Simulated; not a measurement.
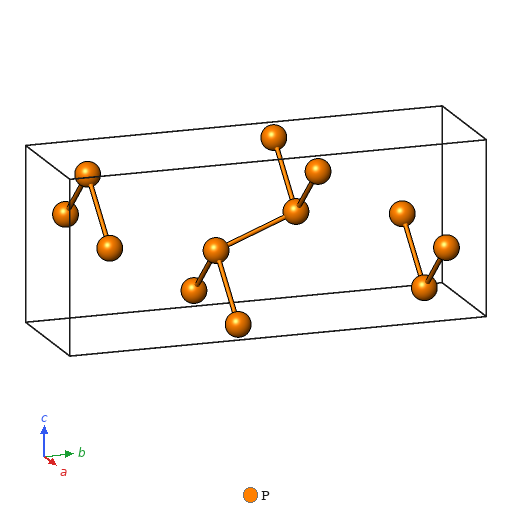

System: P, space group Cmce (No. 64). The picture shows the conventional cell.

Structure:
```yaml
crystal:
  lattice:
    - [1.64774, -5.46504, 0.00000]
    - [1.64774, 5.46504, 0.00000]
    - [0.00000, 0.00000, 4.54364]
  atoms:
    - { symbol: P, position: [0.90414, 0.09586, 0.58882] }
    - { symbol: P, position: [0.09586, 0.90414, 0.41118] }
    - { symbol: P, position: [0.59586, 0.40414, 0.08882] }
    - { symbol: P, position: [0.40414, 0.59586, 0.91118] }
```

Computed with an electronic-structure code: plane-wave DFT, no spin polarisation; energies at scaled volumes of the given cell, shape and fractions fixed, counted from the fit's minimum, third-order Birch-Murnaghan fit. Level: r2SCAN.

k mesh 8×8×6; occupations Fermi–Dirac; smearing width 0.05 eV; potentials built-in PAW; wave cutoff 500 eV; density cutoff 2000 eV.

Describe the result: the energy and pressure against volume. The volume takes the values 19.23, 19.64, 20.05, 20.46, 20.87, 21.28, 21.69 Å³/atom.

A third-order Birch–Murnaghan fit gives V0 = 20.63 Å³/atom, B0 = 77.1 GPa and B′ = 4.3. The energy is 25.88 meV/atom at volume 19.23 Å³/atom and 11.88 meV/atom at 21.69 Å³/atom; the lowest computed point is at volume 20.46 Å³/atom (0.35 meV/atom), and no other minimum shows. The pressure falls from 6.31 GPa at volume 19.23 Å³/atom to −3.45 GPa at 21.69 Å³/atom, and changes sign near 20.64 Å³/atom.

```csv
volume (Å³/atom),energy (meV/atom),pressure (GPa)
19.23,25.88,6.31
19.64,12.49,4.22
20.05,4.15,2.34
20.46,0.35,0.66
20.87,0.64,-0.86
21.28,4.61,-2.22
21.69,11.88,-3.45
```

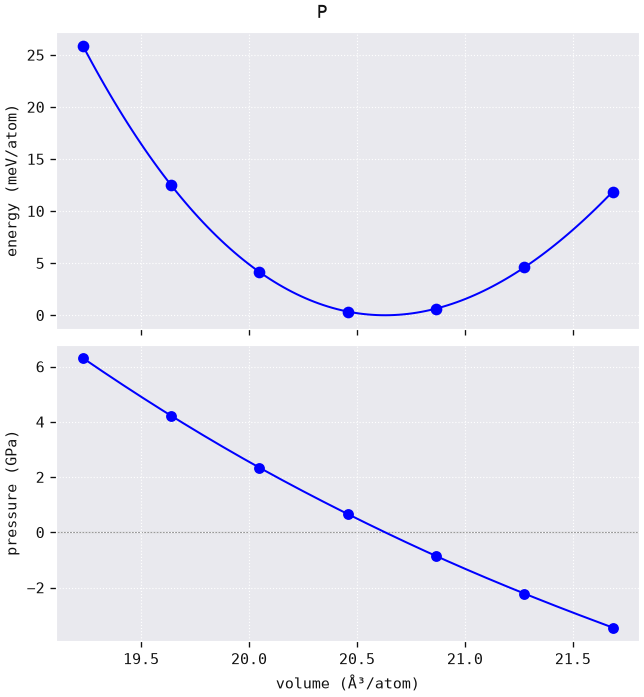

Keep in mind: shape and atomic fractions are frozen while scaling, which makes layered, chain and framework solids too stiff.

Time and hardware: the r2SCAN equation of state behind this (4 atoms in its input) took 2.5 min (wall time) on 2 threads of AMD EPYC (Zen 3). The host was shared, so the time is rough. The program was a development build.
